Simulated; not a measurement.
## Bands by layer and vacuum level of monolayer ScCl3

How far below the vacuum do the levels of monolayer ScCl3 lie, and where along the normal do they sit?

Method: DFT, PBEsol, plane-wave PAW, default files, scalar-relativistic.

**1. The structure**

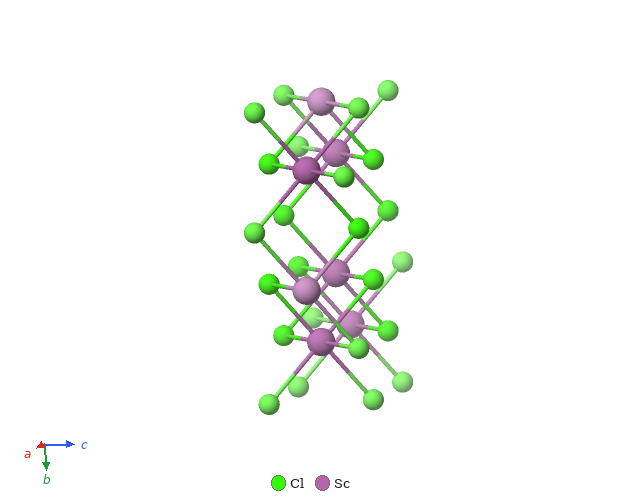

The cell as given, from the side, with the c axis across the page (chlorine green, scandium purple). Some periodic images of atoms are drawn too.

The cell holds 8 atoms: 6 Cl and 2 Sc. Cell: a = 6.384 Å, b = 6.384 Å, c = 17.916 Å, α = 90.0°, β = 90.0°, γ = 120.0°. It derives from ScCl3. How the cell was made: sheets cut from a layered crystal; 1 sheet. Regions: L1, 3 atoms (3 Cl); L2, 2 atoms (2 Sc); L3, 3 atoms (3 Cl). Vacuum lies along c.

As a file:

```cif
data_structure
_symmetry_space_group_name_H-M 'P 1'
_symmetry_Int_Tables_number 1
_cell_length_a 6.3840
_cell_length_b 6.3840
_cell_length_c 17.9159
_cell_angle_alpha 90.000
_cell_angle_beta 90.000
_cell_angle_gamma 120.000
_cell_volume 632.35
loop_
_atom_site_label
_atom_site_type_symbol
_atom_site_fract_x
_atom_site_fract_y
_atom_site_fract_z
_atom_site_occupancy
Cl1 Cl 0.99997 0.33333 0.58138 1
Cl2 Cl 0.33337 0.00003 0.58138 1
Cl3 Cl 0.66667 0.66663 0.58138 1
Sc4 Sc 0.33333 0.66667 0.50003 1
Sc5 Sc 0.00000 0.00000 0.49997 1
Cl6 Cl 0.33337 0.33333 0.41862 1
Cl7 Cl 0.99997 0.66663 0.41862 1
Cl8 Cl 0.66667 0.00003 0.41862 1
```

**2. Relaxation**

The cut or typed positions aren't at rest, and spectra shift with geometry, so the relaxation comes first. A dispersion term is on.

Input file input.yaml:

```yaml
crystal:
  lattice:
    - [6.384, 0.0, 0.0]
    - [-3.192, 5.528706178, 0.0]
    - [0.0, 0.0, 17.91592]
  atoms:
    - { symbol: Cl, position: [0.999966667, 0.333333333, 0.581377903] }
    - { symbol: Cl, position: [0.333366667, 3.3333e-05, 0.581377903] }
    - { symbol: Cl, position: [0.666666667, 0.666633333, 0.581377903] }
    - { symbol: Sc, position: [0.333333333, 0.666666667, 0.50003308] }
    - { symbol: Sc, position: [0.0, 0.0, 0.49996692] }
    - { symbol: Cl, position: [0.333366667, 0.333333333, 0.418622097] }
    - { symbol: Cl, position: [0.999966667, 0.666633333, 0.418622097] }
    - { symbol: Cl, position: [0.666666667, 3.3333e-05, 0.418622097] }
kpoints:
  mp_grid: { grid: [3, 3, 1] }
scf:
  occupations: { method: fermi_dirac, width: 0.02 }
  n_extra_bands: 8
hamiltonian:
  xc: pbesol
  pseudopotentials: { kind: paw }
  dispersion: d3bj
output:
  forces: true
  write_potential: true
  volumetric_format: []
relax:
  f_tol: 0.03
  max_steps: 45
```

Launch:

```console
> dft run input.yaml --threads 4 --pin off --max-ram 8192MiB --backend cpu --events-out ev --progress --plain --runs-dir out
```

Numbers of over 12 decimals in the logs are rounded to 6 here.

Output:

```text
scf.n_extra_bands = 8 over 32 filled bands (N_el = 64.0): the run solves 40 bands
Engine: dft, x86_64-unknown-linux-gnu
Pseudopotentials: kind: paw
Pseudopotential: Cl, paw, valence charge 7, recommended cutoff 420 eV (normal), Cl.paw
Pseudopotential: Sc, paw, valence charge 11, recommended cutoff 420 eV (normal), Sc.paw
Functional definition: PBEsol
  exchange = pbesol_x
  correlation = pbesol_c
Crystal: 8 atoms, lattice volume = 632.347 Å³
Basis set: ecut = 420 eV, 12359 PW (Γ), exchange–correlation on 90×90×240 points (8 copies of the dense FFT grid, shifted against one another)
Bands: 40, of which v1, the nominal top of the filled ones, is band 32 counted from 1 (31 counted from 0)
Symmetry: 6 space group operations
Space group: P-3 (ITA 147), of the structure as read, at distance tolerance 8.6e-5 Å
k-points: 3 of 9
Non-local potential: Cl, projectors of the file, l = 0: 2, l = 1: 2, l = 2: 2
Non-local potential: Sc, projectors of the file, l = 0: 3, l = 1: 2, l = 2: 3, l = 3: 1
PAW form: soft (Blöchl's): semilocal exchange-correlation on the pseudo side does not see the compensation charge
PAW frozen core: Cl, regenerated for the run's functional, and the local potential with it (the file was generated under x = pbe(κ = 0.804, μ = 0.219515), c = pbe(β = 0.066725))
PAW frozen core: Sc, regenerated for the run's functional, and the local potential with it (the file was generated under x = pbe(κ = 0.804, μ = 0.219515), c = pbe(β = 0.066725))
PAW one-centre angular grid: Cl, 110 points (default); XC on 64 Gauss nodes
PAW one-centre angular grid: Sc, 590 points (default); XC on 64 Gauss nodes
Initial density: superposition of atomic densities (neutral atoms: chi_scale 0, normalization atom), corrected by the library's trained network
Initial wavefunctions: pseudopotential atomic-orbital guess
Functional: x = pbesol(κ = 0.804, μ = 0.123457), c = pbesol(β = 0.046)
SCF iter   1: F=—  HF=-10604.990173 eV  |F-HF|=—  |Δ(HF+E_count)|=         —  Δρ=2.30e-3  dr2=6.38e-2  ethr=1.77e-3  ⟨swp⟩=9.3  Hψ=541  notcnv=0
preconditioner: auto → Resta (q_TF=auto, 1.862 Å⁻¹)  ε∞=2.6  [insulator: Δε(μ)=3.239 eV  Ē_g=8.116 eV  σ=0.020 eV  W_gap=1.00  n_scr=64 (ndim 8)  ℏωp=10.2 eV  f_vac=0.649  D(μ)=0.00/eV (n_scr^D=0)  ε∞_Penn≈2.6  vacuum switching on, ρ_ref=4.8e-3 e/Å³]
SCF iter   2: F=—  HF=-10604.979046 eV  |F-HF|=—  |Δ(HF+E_count)|=   1.11e-2  Δρ=1.04e-3  dr2=7.47e-3  ethr=9.97e-5  ⟨swp⟩=2.3  Hψ=218  notcnv=0  defer=6
SCF iter   3: F=—  HF=-10604.977938 eV  |F-HF|=—  |Δ(HF+E_count)|=   1.11e-3  Δρ=4.31e-4  dr2=1.41e-3  ethr=1.17e-5  ⟨swp⟩=3.0  Hψ=230  notcnv=0  defer=6
SCF iter   4: F=—  HF=-10604.978138 eV  |F-HF|=—  |Δ(HF+E_count)|=   2.01e-4  Δρ=1.99e-4  dr2=3.08e-4  ethr=2.21e-6  ⟨swp⟩=1.0  Hψ=114  notcnv=0  defer=6
iter 5 did not close the SCF: its close was put off for the readings that it lacked (scf_convergence_deferred on its scf_iter line)
SCF iter   5: F=-10604.978234 eV  HF=-10604.978231 eV  |F-HF|=2.72e-6  |Δ(HF+E_count)|=   9.30e-5  Δρ=4.43e-5  dr2=1.57e-5  ethr=4.81e-7  ⟨swp⟩=2.3  Hψ=187  notcnv=0  defer=6
SCF iter   6: F=-10604.978237 eV  HF=-10604.978238 eV  |F-HF|=5.89e-8  |Δ(HF+E_count)|=   6.36e-6  Δρ=6.06e-6  dr2=4.31e-7  ethr=2.45e-8  ⟨swp⟩=8.0  Hψ=926  notcnv=0
SCF 1 converged in 6 iterations: F = -10604.978237 eV  dr2 = 4.31e-7
  greatest PAW one-centre occupation: 0.998 electrons in one spin orbital (limit 2), on the Sc atom at site 4 (counted from 0), in its partial waves of l = 0
relax step   1: F+E_penalty+E_count = -10604.97823746 eV  Δ(F+E_penalty+E_count) = +0.000e0 eV  max|allowed force component| = 8.241e-1 eV/Å  Δτ_max = 0.0000 Å  (6 SCF iters, dr2 threshold 2.25e-5 eV, accepted)
Initial density: handed on by an earlier stage of this run
Initial wavefunctions: those handed on with the density
iter 1 solved again at ethr=1.65e-3 eV; its pass at ethr=3.10e-3 eV (dr2=1.05e0 eV) is discarded
SCF iter   1: F=—  HF=-10605.743518 eV  |F-HF|=—  |Δ(HF+E_count)|=         —  Δρ=7.94e-3  dr2=1.12e0  ethr=1.65e-3  ⟨swp⟩=1.0  Hψ=445  notcnv=0  defer=6
preconditioner: auto → Resta (q_TF=auto, 1.862 Å⁻¹)  ε∞=2.4  [insulator: Δε(μ)=3.546 eV  Ē_g=8.518 eV  σ=0.020 eV  W_gap=1.00  n_scr=64 (ndim 8)  ℏωp=10.2 eV  f_vac=0.665  D(μ)=0.00/eV (n_scr^D=0)  ε∞_Penn≈2.4  vacuum switching on, ρ_ref=5.3e-3 e/Å³]
SCF iter   2: F=—  HF=-10605.525124 eV  |F-HF|=—  |Δ(HF+E_count)|=   2.18e-1  Δρ=4.00e-3  dr2=1.25e-1  ethr=1.65e-3  ⟨swp⟩=3.0  Hψ=204  notcnv=0  defer=6
SCF iter   3: F=—  HF=-10605.493704 eV  |F-HF|=—  |Δ(HF+E_count)|=   3.14e-2  Δρ=1.40e-3  dr2=1.16e-2  ethr=1.95e-4  ⟨swp⟩=3.3  Hψ=228  notcnv=0  defer=6
SCF iter   4: F=—  HF=-10605.490990 eV  |F-HF|=—  |Δ(HF+E_count)|=   2.71e-3  Δρ=2.99e-4  dr2=7.80e-4  ethr=1.82e-5  ⟨swp⟩=3.0  Hψ=221  notcnv=0  defer=6
SCF iter   5: F=—  HF=-10605.490984 eV  |F-HF|=—  |Δ(HF+E_count)|=   5.97e-6  Δρ=9.90e-5  dr2=8.44e-5  ethr=1.22e-6  ⟨swp⟩=3.0  Hψ=228  notcnv=0  defer=6
SCF iter   6: F=-10605.490973 eV  HF=-10605.490972 eV  |F-HF|=8.87e-7  |Δ(HF+E_count)|=   1.21e-5  Δρ=1.48e-5  dr2=2.52e-6  ethr=6.63e-8  ⟨swp⟩=11.0  Hψ=1075  notcnv=0
SCF 2 converged in 6 iterations: F = -10605.490973 eV  dr2 = 2.52e-6
relax step   2: F+E_penalty+E_count = -10605.49097296 eV  Δ(F+E_penalty+E_count) = -5.127e-1 eV  max|allowed force component| = 3.781e-1 eV/Å  Δτ_max = 0.1949 Å  (6 SCF iters, dr2 threshold 4.24e-5 eV, accepted)
iter 1 solved again at ethr=1.04e-4 eV; its pass at ethr=3.10e-3 eV (dr2=6.67e-2 eV) is discarded
SCF iter   1: F=—  HF=-10605.570675 eV  |F-HF|=—  |Δ(HF+E_count)|=         —  Δρ=2.18e-3  dr2=6.53e-2  ethr=1.04e-4  ⟨swp⟩=1.3  Hψ=424  notcnv=0  defer=6
preconditioner: auto → Resta (q_TF=auto, 1.862 Å⁻¹)  ε∞=2.3  [insulator: Δε(μ)=4.043 eV  Ē_g=8.948 eV  σ=0.020 eV  W_gap=1.00  n_scr=64 (ndim 8)  ℏωp=10.2 eV  f_vac=0.657  D(μ)=0.00/eV (n_scr^D=0)  ε∞_Penn≈2.3  vacuum switching on, ρ_ref=5.8e-3 e/Å³]
SCF iter   2: F=—  HF=-10605.556415 eV  |F-HF|=—  |Δ(HF+E_count)|=   1.43e-2  Δρ=1.15e-3  dr2=8.90e-3  ethr=1.02e-4  ⟨swp⟩=3.0  Hψ=196  notcnv=0  defer=6
SCF iter   3: F=—  HF=-10605.554394 eV  |F-HF|=—  |Δ(HF+E_count)|=   2.02e-3  Δρ=5.29e-4  dr2=1.90e-3  ethr=1.39e-5  ⟨swp⟩=2.0  Hψ=186  notcnv=0  defer=6
SCF iter   4: F=—  HF=-10605.554130 eV  |F-HF|=—  |Δ(HF+E_count)|=   2.64e-4  Δρ=2.23e-4  dr2=4.20e-4  ethr=2.97e-6  ⟨swp⟩=1.7  Hψ=117  notcnv=0  defer=6
SCF iter   5: F=—  HF=-10605.554059 eV  |F-HF|=—  |Δ(HF+E_count)|=   7.05e-5  Δρ=4.96e-5  dr2=1.79e-5  ethr=6.56e-7  ⟨swp⟩=2.0  Hψ=161  notcnv=0  defer=6
SCF iter   6: F=-10605.554061 eV  HF=-10605.554061 eV  |F-HF|=1.03e-7  |Δ(HF+E_count)|=   1.63e-6  Δρ=6.76e-6  dr2=5.54e-7  ethr=1.40e-8  ⟨swp⟩=10.0  Hψ=924  notcnv=0
SCF 3 converged in 6 iterations: F = -10605.554061 eV  dr2 = 5.54e-7
relax step   3: F+E_penalty+E_count = -10605.55406060 eV  Δ(F+E_penalty+E_count) = -6.309e-2 eV  max|allowed force component| = 3.508e-2 eV/Å  Δτ_max = 0.0921 Å  (6 SCF iters, dr2 threshold 8.93e-6 eV, accepted)
SCF iter   1: F=—  HF=-10605.555375 eV  |F-HF|=—  |Δ(HF+E_count)|=         —  Δρ=2.58e-4  dr2=6.66e-4  ethr=2.02e-5  ⟨swp⟩=3.0  Hψ=258  notcnv=0  defer=6
preconditioner: auto → Resta (q_TF=auto, 1.862 Å⁻¹)  ε∞=2.3  [insulator: Δε(μ)=3.949 eV  Ē_g=8.855 eV  σ=0.020 eV  W_gap=1.00  n_scr=64 (ndim 8)  ℏωp=10.2 eV  f_vac=0.658  D(μ)=0.00/eV (n_scr^D=0)  ε∞_Penn≈2.3  vacuum switching on, ρ_ref=5.7e-3 e/Å³]
SCF iter   2: F=—  HF=-10605.555212 eV  |F-HF|=—  |Δ(HF+E_count)|=   1.64e-4  Δρ=1.36e-4  dr2=1.11e-4  ethr=1.04e-6  ⟨swp⟩=2.0  Hψ=195  notcnv=0  defer=6
SCF iter   3: F=—  HF=-10605.555188 eV  |F-HF|=—  |Δ(HF+E_count)|=   2.36e-5  Δρ=6.10e-5  dr2=2.81e-5  ethr=1.74e-7  ⟨swp⟩=2.3  Hψ=185  notcnv=0  defer=6
SCF iter   4: F=—  HF=-10605.555020 eV  |F-HF|=—  |Δ(HF+E_count)|=   1.68e-4  Δρ=1.18e-5  dr2=8.20e-7  ethr=4.38e-8  ⟨swp⟩=2.3  Hψ=181  notcnv=0  defer=6
SCF iter   5: F=-10605.555020 eV  HF=-10605.555020 eV  |F-HF|=3.50e-8  |Δ(HF+E_count)|=   1.85e-7  Δρ=3.80e-6  dr2=5.60e-8  ethr=1.56e-10  ⟨swp⟩=9.7  Hψ=844  notcnv=0
SCF 4 converged in 5 iterations: F = -10605.555020 eV  dr2 = 5.60e-8
relax step   4: F+E_penalty+E_count = -10605.55501977 eV  Δ(F+E_penalty+E_count) = -9.592e-4 eV  max|allowed force component| = 1.251e-3 eV/Å  Δτ_max = 0.0130 Å  (5 SCF iters, accepted)
NSCF: frozen V_eff on 3 k-points
the search or the solves at the SCF's close seem to have found levels that the self-consistency loop had missed (the run counts 1). By its estimate they hold under 1e-12 electrons; where the run keeps them, the occupations were computed again with them
WARN: The output density's exchange-correlation potential varies sharply where the density is thin. Do not read a vacuum level from v_tot or v_xc, or from such a field of the output density. On a cell that repeats whose density bears no net charge and no dipole along the vacuum's axis use v_es (v_loc + v_h of the components); under efield.dipole_correction with no amplitude use v_es + v_field, which holds any externa [...]
SCF converged after 5 iterations
Free energy (F): -10605.555020 eV
Harris-Foulkes:  -10605.555020 eV  (|F-HF|=3.50e-8)
Internal energy: -10605.555020 eV  (E = F + TS)
E sigma→0 (E₀):  -10605.555020 eV
Fermi energy:    -2.986240 eV
--- Per-component energies (eV) ---
  E_band       = -1022.228310
  E_kinetic    = 1487.171052
  E_local      = -21788.886405  (includes V_loc(G=0)·N_el)
  E_nonlocal   = 333.771274
  E_hartree    = 10071.624047
  E_xc         = -843.624766
  E_vxc        = -986.607030  (∫ρ·V_xc dr)
  E_paw        = -5711.849971  (= ΣΔE_a)
  E_vpaw       = -210.936345  (= ΣTr[D̂ρ^β])
  E_aug_tail   = 0.000585  (compensation charges beyond the density's cutoff)
  E_ewald      = 5846.426212
  E_disp       = -0.915690  (pairwise vdW)
  E_core_change = 0.728643  (= ΣΔE_core)
  E_smearing   = -0.000000  (= −TS)
  E_closure    = 0.000000  (closes the sum)
  Σ components = -10605.555020   (vs F -10605.555020, Δ=0.00e0)
--- Forces (eV/Å), atoms counted from 1 ---
  atom   1  Cl    -0.00125129    -0.00026787     0.00045312
  atom   2  Cl     0.00039366     0.00121758     0.00045312
  atom   3  Cl     0.00085763    -0.00094971     0.00045312
  atom   4  Sc    -0.00000000     0.00000000    -0.00084771
  atom   5  Sc     0.00000000    -0.00000000     0.00084771
  atom   6  Cl     0.00125129     0.00026787    -0.00045312
  atom   7  Cl    -0.00039366    -0.00121758    -0.00045312
  atom   8  Cl    -0.00085763     0.00094971    -0.00045312
  max |Σ_I F_I| component: 1.19e-18 eV/Å
--- Band table (eV) ---
  k-point 0: bands = [... 28 lower, -5.1359, -5.1359, -4.9605, -4.9605, -0.6826, -0.6826, -0.6770, -0.6643, ... 4 higher]
  k-point 1: bands = [... 28 lower, -5.3656, -5.2270, -5.0473, -4.9985, -0.9250, -0.9198, -0.6310, -0.5351, ... 4 higher]
  k-point 2: bands = [... 28 lower, -5.3764, -5.2617, -5.1033, -5.1033, -1.0051, -1.0051, -0.6677, -0.5521, ... 4 higher]
--- Relaxed structure (4 steps of the walk, 4 accepted, 0 SCFs on fresh bases) ---
  F+E_penalty+E_count = -10605.55501977 eV   max|allowed force component| = 1.251e-3 eV/Å
  atoms:
    - { symbol: Cl, position: [1.030400, 0.333326, 0.578517] }
    - { symbol: Cl, position: [0.302927, -0.030400, 0.578517] }
    - { symbol: Cl, position: [0.666674, 0.697073, 0.578517] }
    - { symbol: Sc, position: [0.333333, 0.666667, 0.500013] }
    - { symbol: Sc, position: [2.1655175593706714e-17, 5.187113428791836e-17, 0.499987] }
    - { symbol: Cl, position: [0.302934, 0.333340, 0.421483] }
    - { symbol: Cl, position: [1.030407, 0.697066, 0.421483] }
    - { symbol: Cl, position: [0.666660, -0.030407, 0.421483] }
```

Elapsed: 4.9 s, on 4 threads of AMD EPYC 7B13 (Zen 3), shared host; peak memory 0.91 GiB.

Relaxation path:

```tsv
step	energy less that of the first step (eV)	largest force component (eV/Å)
1	0.0000	0.8241
2	-0.5127	0.3781
3	-0.5758	0.0351
4	-0.5768	0.0013
```

The run keeps the 6 symmetry operations that it works with, so distortions that break them were not tested.

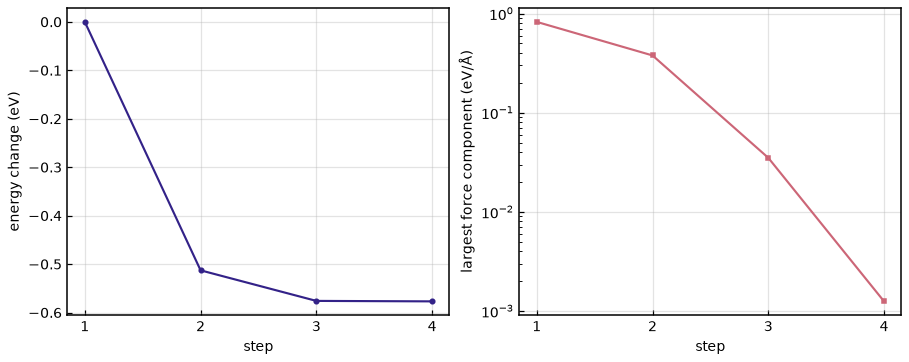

Energy and largest force along the relaxation.

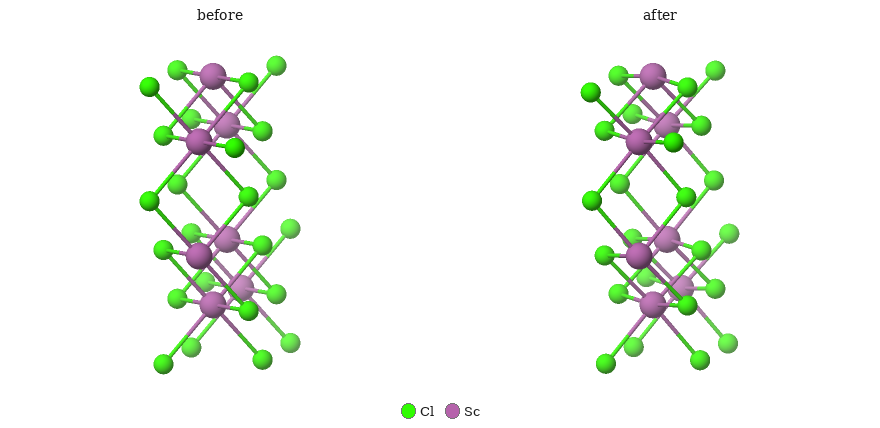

Before and after, at one scale.

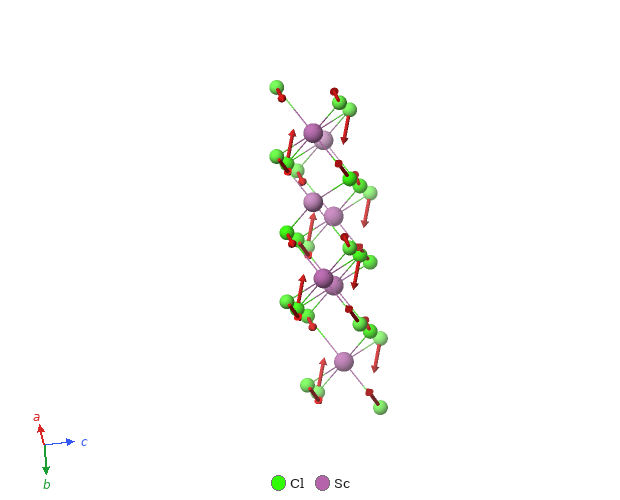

Displacements in the relaxation, exaggerated; the longest in the cell stands for 0.20 Å. Some periodic images of atoms are drawn too.

The atoms that moved most (Å):

```tsv
atom	dx	dy	dz	length
Cl6	-0.194	0.000	0.051	0.201
Cl3	-0.097	0.168	-0.051	0.201
Cl2	-0.097	-0.168	-0.051	0.201
Cl7	0.097	0.168	0.051	0.201
Cl8	0.097	-0.168	0.051	0.201
Cl1	0.194	0.000	-0.051	0.201
```

Final coordinates:

```cif
data_structure
_symmetry_space_group_name_H-M 'P 1'
_symmetry_Int_Tables_number 1
_cell_length_a 6.3840
_cell_length_b 6.3840
_cell_length_c 17.9159
_cell_angle_alpha 90.000
_cell_angle_beta 90.000
_cell_angle_gamma 120.000
_cell_volume 632.35
loop_
_atom_site_label
_atom_site_type_symbol
_atom_site_fract_x
_atom_site_fract_y
_atom_site_fract_z
_atom_site_occupancy
Cl1 Cl 0.03040 0.33333 0.57852 1
Cl2 Cl 0.30293 0.96960 0.57852 1
Cl3 Cl 0.66667 0.69707 0.57852 1
Sc4 Sc 0.33333 0.66667 0.50001 1
Sc5 Sc 0.00000 0.00000 0.49999 1
Cl6 Cl 0.30293 0.33334 0.42148 1
Cl7 Cl 0.03041 0.69707 0.42148 1
Cl8 Cl 0.66666 0.96959 0.42148 1
```

A gap read on the k-mesh alone can miss the band edges.

Numbers from this step:

```
free energy                                                         : -10605.5550 eV
Fermi energy                                                        : -2.986 eV
symmetry operations                                                 : 6
gap on the k-mesh                                                   : 3.955 eV
ionisation potential, upper face                                    : 8.166 eV
upper vacuum level less the lowest empty level (Kohn–Sham affinity) : 4.210 eV
ionisation potential, lower face                                    : 8.166 eV
```

The relaxation ends 72 meV an atom lower, with a largest force component of 0.0013 eV/Å.

[end of part 1 of 3]

[Logs are printed without paths, hosts, clocks, repeated set-up lines and the standing remarks that a program may print on its own settings, such as how far it seeks lower states.]

[Hosts, paths, dates, database ids (printed as entryN), source tags and the programs' standing remarks are cut or masked in the printed files.]

[Maps of the electrostatic potential energy from the program leave out the sawtooth potential of an applied field or a dipole correction, so their vacuum need not be flat; work functions include it.]
